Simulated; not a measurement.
# F_P in BP (F-43m), charge +1, part 2 of 2

Wanted: the geometry of F_P at charge +1 in BP (F-43m), and the states that it brings. We take a cell of 54 host atoms with 1 P taken out and 1 F put in.

Plane-wave PAW DFT, r2SCAN; relaxation and single points of a defect supercell at fixed charge in a uniform background.

So far: The starting structure; Relaxation, r2SCAN.

## Step 2: Relaxation, r2SCAN (continued)

Level of this step: plane-wave PAW DFT, r2SCAN; relaxation of all atoms of a defect supercell at fixed charge in a uniform background; PAW set soft_1.

The steps of the relaxation:

```tsv
step	energy less that of the first step (eV)	largest force component (eV/Å)
1	0.0000	2.1410
2	-1.7356	1.0425
3	-2.3519	0.6665
4	-2.6957	1.0378
5	-2.6136	2.4455
6	-2.8704	0.2143
7	-2.8766	0.0155
8	-2.8766	0.0156
```

Relaxation step 5 was tried and not accepted.

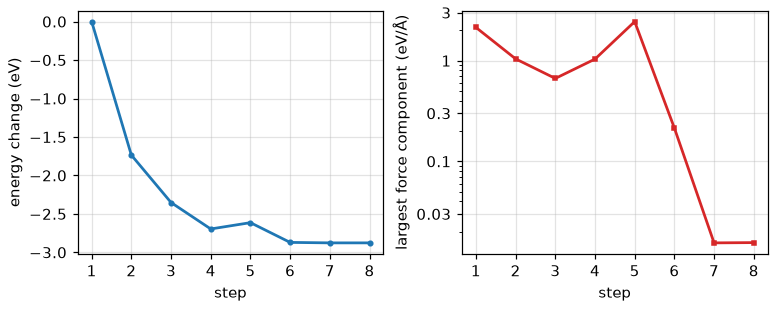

Energy and largest force along the relaxation.

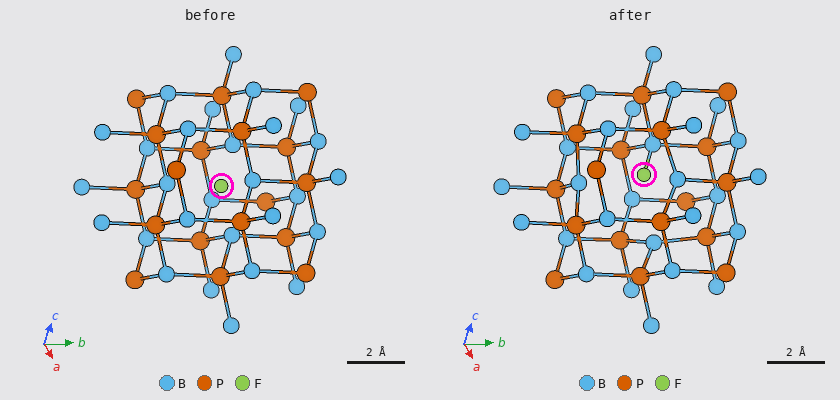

Before and after: the atoms that start within 5 Å of the centre. F10, which moves most, is ringed if it is among them.

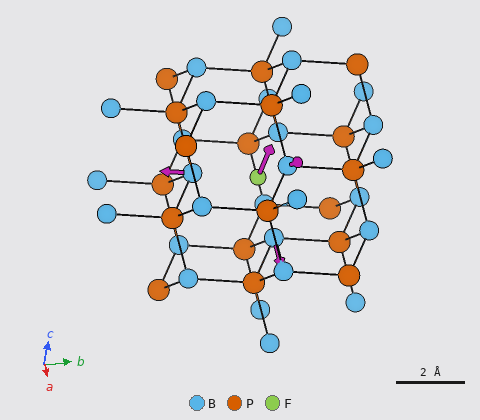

Displacements in the relaxation from the typed sites near the centre, exaggerated, the mean shift taken out; the longest in the cell stands for 0.53 Å.

The atoms that moved most (Å, from the sites as typed, ahead of the random displacement, the mean shift of all atoms taken out):

```tsv
atom	dx	dy	dz	length
F10	0.285	-0.315	-0.314	0.528
B29	-0.180	0.182	-0.176	0.311
B33	-0.180	-0.176	0.182	0.310
B35	0.169	0.176	0.176	0.301
P22	-0.006	0.008	0.024	0.026
P26	-0.006	0.024	0.008	0.026
P28	-0.019	0.007	0.007	0.021
P14	0.020	-0.001	0.006	0.021
```

The largest force component ends at 0.0156 eV/Å, within the tolerance of 0.02 eV/Å. The energy fell by 2.88 eV, counted from the randomly displaced start.

Neighbours of F10 at the end:

```tsv
atom	distance (Å)
B17	1.443
B33	2.491
B29	2.492
B35	2.513
P46	2.786
P52	2.805
P48	2.805
P8	3.231
P4	3.231
P14	3.254
P6	3.256
P16	3.273
P12	3.274
```

Among the atoms that came to bonding distance: B17–F10 1.44 Å (from 1.96).

## Step 3: Single point

This run also reports how far each state near the gap is spread, and the spin density at the nuclei.

Contents of qp1_M1.point/input.yaml:

```yaml
crystal:
  checkpoint: "../qp1_M1.relax.run"
  host: checkpoint
total_charge: 1
basis:
  ecutwfc: 500
  xc_grid: 2
hamiltonian:
  xc: r2scan
  pseudopotentials: { kind: paw, paw: { folder: soft_1 } }
kpoints:
  mp_grid: { grid: [2, 2, 2], shift: [0.5, 0.5, 0.5] }
magnetization:
  spin_polarized: true
  initial_magnetization: 1
  spin_locking: { lock_magnetization: hard }
scf:
  occupations: { method: fixed }
  max_iter: 80
output:
  forces: true
  eigenvalues: true
  charged_corrections:
    epsilon: 9.31
    static_epsilon: 9.42
    defect_position: [0.25, 0.583333, 0.583333]
  eigenstates: { localisation: true }
  populations: true
  efg: {}
checkpoint:
  read: "../qp1_M1.relax.run"
  write: "../qp1_M1.point.run"
  compress: false
  write_wavefunctions: false
  write_every: 100000
```

Command:

```bash
dft run input.yaml --threads 4 --pin off --max-ram 7536MiB --backend cpu --events-out ev --progress --plain --runs-dir out
```

Numbers of over 12 decimals in the logs are rounded to 6 here.

The log of the run:

```text
[...]
crystal.checkpoint: the structure is that of <dir>, a `relax` run, at its step 8: its result, under r2scan at a charge of 1 e; 54 atoms read, 0 with a starting moment; crystal.structure_sha256 for this input is
[...]
Crystal: 54 atoms, lattice volume = 630.129 Å³
Basis set: ecut = 500 eV, 16049 PW (Γ), exchange–correlation on 144×144×144 points (8 copies of the dense FFT grid, shifted against one another)
Bands: 163, of which v1, the nominal top of the filled ones, is band 109 counted from 1 (108 counted from 0)
Symmetry: 1 space group operations
[...]
k-points: 4 of 8 (time reversal used)
[...]
Stability of the state it starts from, as read at its close in the collinear treatment: not read, because the mixer in use, unlike msr1, does not test its closes by its own steps (another_mixer); its run was given moments
Starting moments: Σ|m| = 1 μB on 54 of 54 sites; this step starts from the density that it was given
[...]
SCF iter   1: F=—  HF=-24806.135154 eV  |F-HF|=—  |Δ(HF+E_count)|=         —  Δρ=3.46e-7 (↑3.46e-7 ↓3.31e-7)  dr2=3.97e-9  dr2_τ=1.89e-11  dr2_m=1.95e-11  M=1.000 μB ∫|m|=1.217 μB  β_m=1.20  ethr=5.83e-12  ⟨swp⟩=3.5  Hψ=3076  notcnv=0
[...]
SCF iter   2: F=-24806.135154 eV  HF=-24806.135154 eV  |F-HF|=2.55e-10  |Δ(HF+E_count)|=  4.00e-10  Δρ=2.57e-7 (↑2.57e-7 ↓2.57e-7)  dr2=2.22e-9  dr2_τ=1.03e-11  dr2_m=5.94e-12  M=1.000 μB ∫|m|=1.217 μB  ethr=1.83e-12  ⟨swp⟩=2.0  Hψ=1968  notcnv=0
SCF 1 converged in 2 iterations: F = -24806.135154 eV  dr2 = 2.22e-9
[...]
this state was not tested for a lower state beside it, because the mixer in use, unlike msr1, does not test its closes by its own steps (another_mixer; see scf.mixing.algorithm and scf.lower_state_search)
SCF converged after 2 iterations
Magnetization: 1.0000 μB (109.0000 up, 108.0000 down)
Absolute magnetization: 1.2213 μB (∫|ρ↑−ρ↓|, with the PAW one-centre terms)
[...]
Per-site moments (μB) at R_I (Å): [(0.00202636, 0.808883), (-8.916677770120624e-5, 0.810089), (0.00171972, 0.808195), [... 51 left out ...]
Free energy (F): -24806.135154 eV
[...]
Internal energy: -24806.135154 eV  (E = F + TS)
E sigma→0 (E₀):  -24806.135154 eV
Fermi energy:    9.260187 (↑ 9.260187, ↓ 8.604707) eV
[...]
--- Forces (eV/Å), atoms counted from 1 ---
  atom   1  B      0.00032982    -0.00031672     0.00107884
  atom   2  P      0.00065718    -0.00143240    -0.00321234
  [... 1 atom left out ...]
  atom   4  P      0.00509002     0.00460252     0.00553453
  [... 3 atoms left out ...]
  atom   8  P      0.00770838     0.00609813     0.00764496
  [... 1 atom left out ...]
  atom  10  F      0.00094531    -0.00040759    -0.00175046
  [... 3 atoms left out ...]
  atom  14  P     -0.01230192     0.00053536     0.00096133
  [... 1 atom left out ...]
  atom  16  P     -0.00354693     0.01321034    -0.00173788
  atom  17  B     -0.00124837    -0.00529918    -0.00336678
  [... 11 atoms left out ...]
  atom  29  B     -0.00061931    -0.00199681     0.00126166
  [... 3 atoms left out ...]
  atom  33  B     -0.00179930    -0.00081791    -0.00106238
  [... 1 atom left out ...]
  atom  35  B      0.00092515     0.00088159    -0.00130070
  [... 16 atoms left out ...]
  atom  52  P     -0.00941124     0.00725487     0.00362049
  [... 2 atoms left out ...]
  max |Σ_I F_I| component: 3.87e-3 eV/Å
--- PAW observables at the nuclei: V_zz in 10²¹ V/m², potentials from the cell's mean, atoms counted from 1 ---
  [... 6 lines on atoms farther from the defect left out ...]
  atom   4  P  V_zz =    +0.901669   η = 0.6236   by run symmetry: allowed
            electrostatic potential = -1494.783270 V   contact ρ = 16083.803726 e/Å³   contact ρ_s (e/Å³): all electrons -0.072134, valence -0.061071
  [... 6 lines on atoms farther from the defect left out ...]
  atom   8  P  V_zz =    +0.902636   η = 0.6280   by run symmetry: allowed
[...]
atom  10  F  V_zz =   +15.242462   η = 0.0176   by run symmetry: allowed
[...]
atom  14  P  V_zz =    +0.905403   η = 0.5434   by run symmetry: allowed
[...]
atom  16  P  V_zz =    +1.082114   η = 0.2143   by run symmetry: allowed
[...]
atom  17  B  V_zz =    +1.155282   η = 0.0181   by run symmetry: allowed
[...]
atom  29  B  V_zz =    +3.055254   η = 0.0101   by run symmetry: allowed
[...]
atom  33  B  V_zz =    +3.058337   η = 0.0101   by run symmetry: allowed
[...]
atom  35  B  V_zz =    +2.648726   η = 0.0089   by run symmetry: allowed
[...]
atom  52  P  V_zz =    -1.074549   η = 0.1805   by run symmetry: allowed
[...]
--- Charged-cell corrections in eV (Makov–Payne, q = +1.000 e, ε = 9.310 of the electrons, 9.420 with the ions) ---
[...]
E_corr1          = +0.260537  (monopole, q²α_M/2εL)
  F Makov-Payne    = n/a  (the rows are of the electrons' constant alone; dft place-levels tells what screens the charge)
[...]
--- Band table (eV; the first three rows and the last of 8) ---
[...]
[... further k-points left out ...]
--- Löwdin populations: 54 sites ---
  site symbol       q [e]    m [muB]
     0      B      3.6248     0.0031
     1      P      4.2879     0.0002
  [... 1 atom left out ...]
     3      P      4.2700    -0.0151
  [... 3 atoms left out ...]
     7      P      4.2700    -0.0150
  [... 1 atom left out ...]
     9      F      7.3109     0.0218
  [... 3 atoms left out ...]
    13      P      4.2713    -0.0138
  [... 1 atom left out ...]
    15      P      4.2683    -0.0200
    16      B      3.1562     0.0271
  [... 11 atoms left out ...]
    28      B      3.3618     0.2547
  [... 3 atoms left out ...]
    32      B      3.3614     0.2540
  [... 1 atom left out ...]
    34      B      3.4000     0.3483
  [... 16 atoms left out ...]
    51      P      4.3137     0.0034
  [... 2 atoms left out ...]
  spilling = 0.008430 (of n_electrons = 217.000000)
```

Elapsed: 59 s, on 4 threads of Arm Neoverse V1, shared host; peak memory 3 GiB.

From eigenstates.tsv, first k-point; energies on the run's zero. The participation number counts the atoms that a state is spread over, of 54; bands count from 0.

```tsv
spin	band	energy (eV)	occupation	participation	largest share on	share
down	102	7.475	1.00	45.4	P48	0.03
down	103	7.711	1.00	49.7	B53	0.03
down	104	7.767	1.00	47.0	B3	0.03
down	105	7.881	1.00	47.2	B9	0.03
down	106	8.560	1.00	47.9	B21	0.03
down	107	8.605	1.00	48.1	B9	0.03
down	108	9.369	0.00	14.5	B29	0.15
down	109	10.712	0.00	18.9	B35	0.19
down	110	10.773	0.00	32.8	B29	0.09
down	111	10.949	0.00	51.7	P36	0.03
down	112	11.103	0.00	37.2	B29	0.07
up	103	7.690	1.00	49.6	B53	0.03
up	104	7.748	1.00	46.3	B3	0.03
up	105	7.845	1.00	45.9	B9	0.03
up	106	8.467	1.00	38.1	B29	0.07
up	107	8.565	1.00	47.0	B9	0.03
up	108	8.796	1.00	21.2	B35	0.12
up	109	10.084	0.00	8.9	B35	0.30
up	110	10.362	0.00	10.8	B33	0.20
up	111	10.939	0.00	51.6	P36	0.03
up	112	10.996	0.00	48.0	B29	0.04
up	113	11.052	0.00	48.9	B35	0.03
```

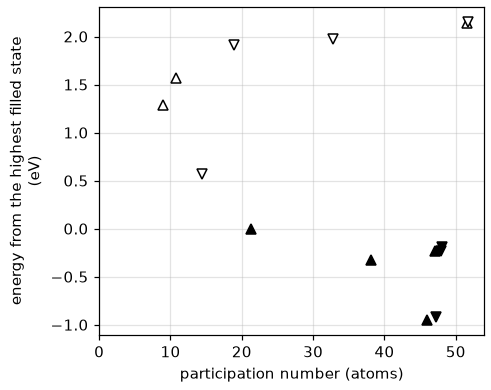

States next to the filling edge at the first k-point: energy against spread. Filled marks are occupied, open marks empty; triangles up and down are the spins.

Under r2SCAN at the first k-point of a 2×2×2 shifted mesh, the highest filled state is spin up, spread over 21 of 54 atoms, and the lowest empty one, 0.57 eV above it, is spin down, spread over 14 of 54 atoms.

Valence electrons by atom (Löwdin), nearest atoms first, with the excess over far atoms of the same element, which can also hold differences between inequivalent host sites (the log counts sites from 0):

```tsv
atom	distance from the centre (Å)	electrons	excess
F10	0.53	7.311	-
B17	1.97	3.156	-0.455
B35	2.27	3.400	-0.212
B33	2.27	3.361	-0.250
B29	2.28	3.362	-0.250
P8	3.21	4.270	-0.015
P52	3.21	4.314	0.028
P4	3.21	4.270	-0.015
```

The largest moments in the atoms' spheres: B35 0.13, B29 0.09, B33 0.09, F10 0.02, B23 0.01, B31 0.01 μB.

Isotropic hyperfine couplings from the contact spin densities (Fermi contact term with core polarisation, no dipolar part), the largest:

```tsv
atom	isotope	distance from the centre (Å)	contact spin density (e/Å³)	A (MHz)
F10	19F	0.53	1.64	1022.4
B35	11B	2.27	0.340	72.2
B29	11B	2.28	0.268	57.0
B33	11B	2.27	0.268	57.0
P28	31P	3.22	-0.130	-35.0
P12	31P	3.21	-0.120	-32.3
P16	31P	3.21	-0.120	-32.3
B23	11B	4.95	0.140	29.8
B31	11B	4.94	0.140	29.7
P22	31P	3.22	-0.0963	-25.8
```

From the caveats of place-levels on the r2SCAN run of this state at a 2×2×2 shifted mesh, each cut to its opening words:

- charge +1 (1 μB): it parts from the run at its places by a charge that spreads by about 1.4 Å along one vector (1.4 Å or more is wide), by its potential at epsilon 9.31, taken [...]
- charge +1 (1 μB): its alignment with the host at atomic sites is doubtful: the mean over the far sites moves by -0.1525 eV from their farther parts to their nearer, more than [...]
- charge +1 (1 μB): flagged: stability check not made

## Step 4: What came out

| Property | Result |
| --- | --- |
| charge | +1 |
| total moment | 1.00 μB, locked in the input |
| energy gained in the first finished relaxation of this state as set up | 2.88 eV, from the randomly displaced start |
| largest displacement from the ideal sites | 0.53 Å |
| neighbours of F10 | B 1.44, B 2.49, B 2.49, B 2.51, P 2.79, P 2.80, P 2.80 Å |
| move of F10 off its site | 0.53 Å |
| highest filled state at the first k-point | spin up, spread over 21 of 54 atoms |
| lowest empty state at the first k-point | 0.57 eV above it, spin down, spread over 14 of 54 atoms |

**Reading.** At charge +1 the cell relaxes by 2.88 eV from its start (a figure that depends in part on that start) in its first finished relaxation; after the last one (r2SCAN) atoms stand up to 0.53 Å from the ideal sites; at the first k-point the highest filled state is spread over 21 of 54 atoms and the lowest empty one lies 0.57 eV above it. place-levels (r2SCAN) holds charge +1 at 1 μB, and puts (+2/+1) at -0.15 eV (with band filling) and (+1/0) at 0.44 eV above the valence top, with a gap of 1.41 eV. The energy fell by 2.877 eV from the randomly displaced start; against the sites as typed, F10 ends farthest off, by 0.53 Å, once the mean shift is taken out. Against a neutral run at the same places, place-levels reads the difference in charge as wide (1.43 Å where it is widest against the cell, wide from 1.36 Å); the carrier so read can be that of either run. Keep in mind: r2SCAN makes the gap too small and tends to spread out bound carriers.

[Logs are printed without paths, hosts, clocks, repeated set-up lines and the standing remarks that a program may print on its own settings, such as how far it seeks lower states.]

[Hosts, paths, dates, database ids (printed as entryN), source tags and the programs' standing remarks are cut or masked in the printed files.]

[A defect's name tells the site on which it was built; relaxed atoms can leave that site.]

[For some hosts the program warned that the k-mesh of the response run may be too coarse for force constants and the static dielectric constant; such warnings are not shown here.]
